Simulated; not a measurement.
# Geometry relaxation of SiH₃Cl

SiH₃Cl, computed with RKS PBE0-D4/def2-TZVP.

Figures and captions count atoms from 1; the log counts them from 0 in places.

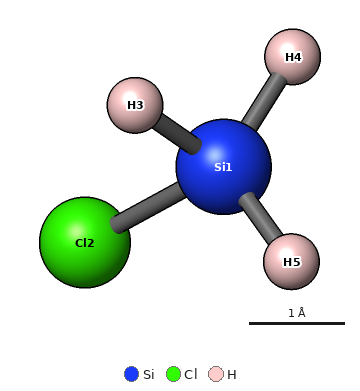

Figure 1. The input geometry (ball-and-stick view, seen at a tilt; atoms are numbered from 1 in the order of the input).

Input file
```yaml
crystal:
  periodic: [false, false, false]
  atoms:
    - {symbol: Si, position_ang: [0.035085, -0.135907, 0.375007]}
    - {symbol: Cl, position_ang: [-0.426524, 1.898279, 0.422641]}
    - {symbol: H, position_ang: [0.103074, -0.361270, 1.872308]}
    - {symbol: H, position_ang: [1.412094, -0.442448, -0.059370]}
    - {symbol: H, position_ang: [-1.083270, -1.009365, -0.031390]}
basis:
  gaussian: {orbitals: def2-TZVP}
hamiltonian: {xc: pbe0, dispersion: d4}
relax: {f_tol: 0.005, max_steps: 200}
```

Launched with:
```bash
dft run in.yaml --threads 4 --pin off --events-out ev --progress --plain --max-ram 9574MiB
```

Log
```
Functional definition: PBE0
  name "PBE0"
  cite "Adamo & Barone, J. Chem. Phys. 110, 6158 (1999) doi:10.1063/1.478522"
  cite "Perdew, Burke & Ernzerhof, Phys. Rev. Lett. 77, 3865 (1996) doi:10.1103/PhysRevLett.77.3865"
  parent pbe
  parameter a = 0.25
  parameter kappa = 0.804
  parameter beta = 0.06672455060314922
  exchange = (1 - a)*pbe_x(kappa = kappa, mu = beta*pi^2/3) + a*exact_x
  correlation = pbe_c(beta = beta)
668 factors; their error is unknown
mean field evaluation 1: about -20442.6352 eV, gradient 1.1e1 eV
mean field evaluation 2: about -20442.8880 eV, gradient 7.0e0 eV
mean field evaluation 4: about -20442.9865 eV, gradient 2.8e-1 eV
mean field evaluation 8: about -20443.0578 eV, gradient 1.0e-1 eV
mean field evaluation 16: about -20443.0578 eV, gradient 1.9e-5 eV
mean field -20443.05781373 eV, -751.2685178524 hartree, gradient 1.9e-5 eV, S^2 0.000000; 0 other end points of the search recorded, 0 dependent functions left out
the calculation of the forces begins
reference -20443.05784051 eV, -751.2685188363 hartree; 17, 17 occupied and 75, 75 virtual orbitals, 668 factors
relax step   1: F+E_penalty+E_count = -20443.11994894 eV  Δ(F+E_penalty+E_count) = +0.000e0 eV  max|allowed force component| = 2.359e0 eV/Å  Δτ_max = 0.0000 Å  (25 SCF iters, accepted)
these checks for a lower state are left out or cut short: starts, cluster_reference, orbital_swaps, neighbouring_geometries, increment
668 factors; their error is unknown
mean field -20443.29265645 eV, -751.2771481631 hartree, gradient 4.9e-5 eV, S^2 0.000000; 0 other end points of the search recorded, 0 dependent functions left out
the calculation of the forces begins
reference -20443.29268308 eV, -751.2771491415 hartree; 17, 17 occupied and 75, 75 virtual orbitals, 668 factors
relax step   2: F+E_penalty+E_count = -20443.35485874 eV  Δ(F+E_penalty+E_count) = -2.349e-1 eV  max|allowed force component| = 7.187e-1 eV/Å  Δτ_max = 0.1915 Å  (29 SCF iters, accepted)
these checks for a lower state are left out or cut short: starts, cluster_reference, orbital_swaps, neighbouring_geometries, increment
668 factors; their error is unknown
mean field -20443.33289670 eV, -751.2786269651 hartree, gradient 5.4e-5 eV, S^2 0.000000; 0 other end points of the search recorded, 0 dependent functions left out
the calculation of the forces begins
reference -20443.33292322 eV, -751.2786279395 hartree; 17, 17 occupied and 75, 75 virtual orbitals, 668 factors
relax step   3: F+E_penalty+E_count = -20443.39516832 eV  Δ(F+E_penalty+E_count) = -4.031e-2 eV  max|allowed force component| = 1.678e-1 eV/Å  Δτ_max = 0.0487 Å  (24 SCF iters, accepted)
these checks for a lower state are left out or cut short: starts, cluster_reference, orbital_swaps, neighbouring_geometries, increment
668 factors; their error is unknown
mean field evaluation 32: about -20443.3342 eV, gradient 1.0e-1 eV
mean field -20443.33416143 eV, -751.2786734430 hartree, gradient 4.7e-5 eV, S^2 0.000000; 0 other end points of the search recorded, 0 dependent functions left out
the calculation of the forces begins
reference -20443.33418791 eV, -751.2786744159 hartree; 17, 17 occupied and 75, 75 virtual orbitals, 668 factors
relax step   4: F+E_penalty+E_count = -20443.39648662 eV  Δ(F+E_penalty+E_count) = -1.318e-3 eV  max|allowed force component| = 1.783e-2 eV/Å  Δτ_max = 0.0086 Å  (26 SCF iters, accepted)
these checks for a lower state are left out or cut short: starts, cluster_reference, orbital_swaps, neighbouring_geometries, increment
668 factors; their error is unknown
mean field -20443.33419447 eV, -751.2786746571 hartree, gradient 6.0e-5 eV, S^2 0.000000; 0 other end points of the search recorded, 0 dependent functions left out
the calculation of the forces begins
reference -20443.33422094 eV, -751.2786756300 hartree; 17, 17 occupied and 75, 75 virtual orbitals, 668 factors
relax step   5: F+E_penalty+E_count = -20443.39651148 eV  Δ(F+E_penalty+E_count) = -2.486e-5 eV  max|allowed force component| = 1.852e-3 eV/Å  Δτ_max = 0.0017 Å  (18 SCF iters, accepted)
```

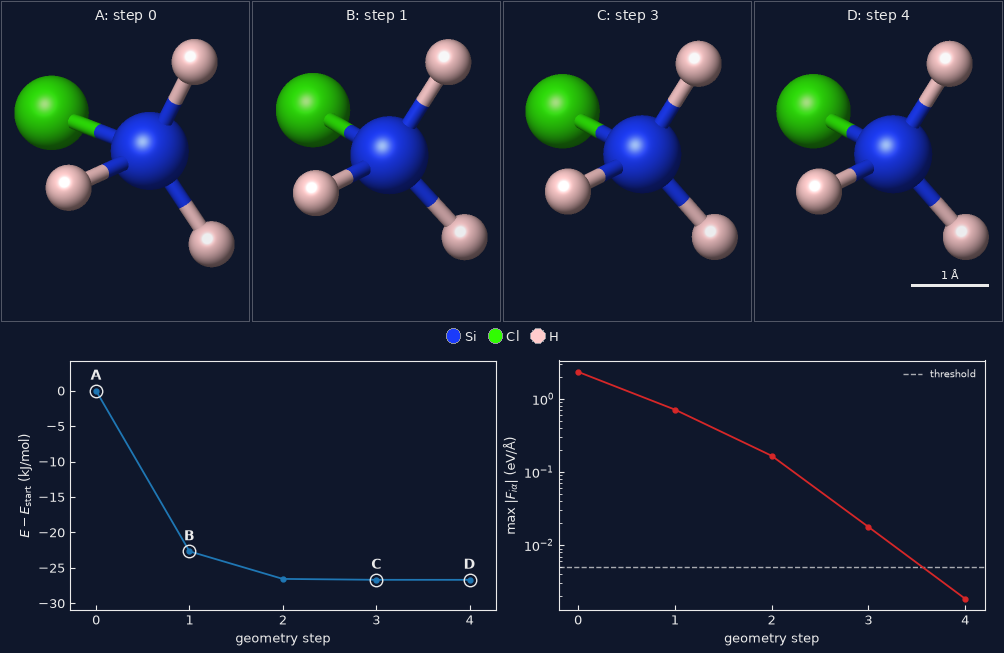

Figure 2. Frames of the relaxation (ball-and-stick view, seen at a tilt) above the curves, on which the letters mark them (the first geometry is step 0 here and step 1 in the log).

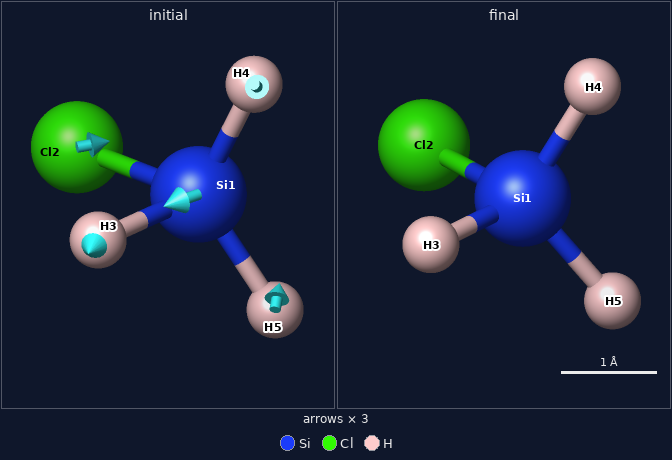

Figure 3. Before (left) and after (right) the relaxation, at one scale (ball-and-stick view, seen at a tilt). The teal arrows give the displacements, magnified 3 times. After 4 geometry steps the energy has fallen by 26.7 kJ/mol. Largest force component: 2.4 eV/Å at the start, 0.0019 eV/Å at the end. Si1 moves most after the best rigid fit: 0.15 Å. Largest moves by element: Si 0.15 Å, H 0.13 Å, Cl 0.12 Å. Distances before and after: Si1–H3 1.516 → 1.481 Å, Si1–Cl2 2.086 → 2.053 Å, Si1–H4 1.476 → 1.481 Å. Among the angles that change: Cl2–Si1–H3 97.6° → 108.5°, H4–Si1–H5 120.2° → 110.4°, H3–Si1–H4 102.6° → 110.4°. (Atoms are counted from 1 in the order of the input.)

```
668 factors; their error is unknown
mean field -20443.33419447 eV, -751.2786746571 hartree, gradient 6.0e-5 eV, S^2 0.000000; 1 other end points of the search recorded, 0 dependent functions left out
the calculation of the forces begins
reference -20443.33422094 eV, -751.2786756300 hartree; 17, 17 occupied and 75, 75 virtual orbitals, 668 factors
Total energy: -20443.39653795 eV, -751.2809657378 hartree
Atom 0 at     0.036505    -0.134529     0.529532 Å, force     0.000423    -0.001852     0.000226 eV/Å
Atom 1 at    -0.418169     1.855964     0.310403 Å, force     0.000003    -0.000016    -0.000006 eV/Å
Atom 2 at     0.122398    -0.441227     1.975638 Å, force    -0.000137     0.000586    -0.000372 eV/Å
Atom 3 at     1.335467    -0.396105    -0.131482 Å, force    -0.000389     0.000585     0.000079 eV/Å
Atom 4 at    -1.035741    -0.934815    -0.104894 Å, force     0.000100     0.000697     0.000074 eV/Å
Dipole moment:     0.058019    -0.253997     0.027964 e Å
```

Trajectory as extended XYZ (Å, eV, eV/Å), 5 frames, from step=1 to step=5
```
5
Properties=species:S:1:pos:R:3:forces:R:3 step=1 energy=-20443.11995
Si    0.0351   -0.1359    0.3750   -0.0717   0.4319   2.3587
Cl   -0.4265    1.8983    0.4226    0.1102  -0.5152  -0.6078
H     0.1031   -0.3613    1.8723    0.0323  -0.1656  -0.4768
H     1.4121   -0.4424   -0.0594   -0.1277   0.1035  -0.6360
H    -1.0833   -1.0094   -0.0314    0.0568   0.1454  -0.6381
5
Properties=species:S:1:pos:R:3:forces:R:3 step=2 energy=-20443.35486
Si    0.0389   -0.1433    0.5663   -0.0523   0.1945  -0.7187
Cl   -0.4221    1.8716    0.2728    0.1207  -0.5195   0.2378
H     0.1302   -0.4735    2.0195   -0.0309   0.1246  -0.2351
H     1.3451   -0.3805   -0.1531   -0.3897   0.0159   0.3622
H    -1.0517   -0.9250   -0.1263    0.3522   0.1845   0.3539
5
Properties=species:S:1:pos:R:3:forces:R:3 step=3 energy=-20443.39517
Si    0.0373   -0.1381    0.5310   -0.0274   0.1193  -0.0299
Cl   -0.4195    1.8616    0.3063    0.0385  -0.1678   0.0306
H     0.1234   -0.4454    1.9803   -0.0052   0.0198  -0.0626
H     1.3402   -0.3939   -0.1325   -0.0649   0.0003   0.0317
H    -1.0410   -0.9349   -0.1058    0.0591   0.0284   0.0303
5
Properties=species:S:1:pos:R:3:forces:R:3 step=4 energy=-20443.39649
Si    0.0367   -0.1355    0.5296   -0.0008   0.0040   0.0050
Cl   -0.4178    1.8543    0.3106   -0.0041   0.0178  -0.0021
H     0.1222   -0.4403    1.9760    0.0014  -0.0061   0.0004
H     1.3354   -0.3952   -0.1318    0.0067  -0.0068  -0.0017
H    -1.0360   -0.9340   -0.1052   -0.0031  -0.0090  -0.0016
5
Properties=species:S:1:pos:R:3:forces:R:3 step=5 energy=-20443.39651
Si    0.0365   -0.1345    0.5295    0.0004  -0.0019   0.0002
Cl   -0.4182    1.8560    0.3104    0.0000   0.0000   0.0000
H     0.1224   -0.4412    1.9756   -0.0001   0.0006  -0.0004
H     1.3355   -0.3961   -0.1315   -0.0004   0.0006   0.0001
H    -1.0357   -0.9348   -0.1049    0.0001   0.0007   0.0001
```

Results in brief

- outcome: converged
- total energy: −20443.3965 eV
- mean-field energy: −20443.3342 eV
- dispersion energy: −0.0623 eV
- SCF solution under orbital rotations: stable
- largest force (length of the vector) at the end: 0.002 eV/Å
- dipole moment: 1.26 D
- hardware: 4 threads of Arm Neoverse V2, 23 GiB of memory available, shared host
- wall time: 2.9 s (CPU time 9.7 s)
- peak memory: 0.44 GiB
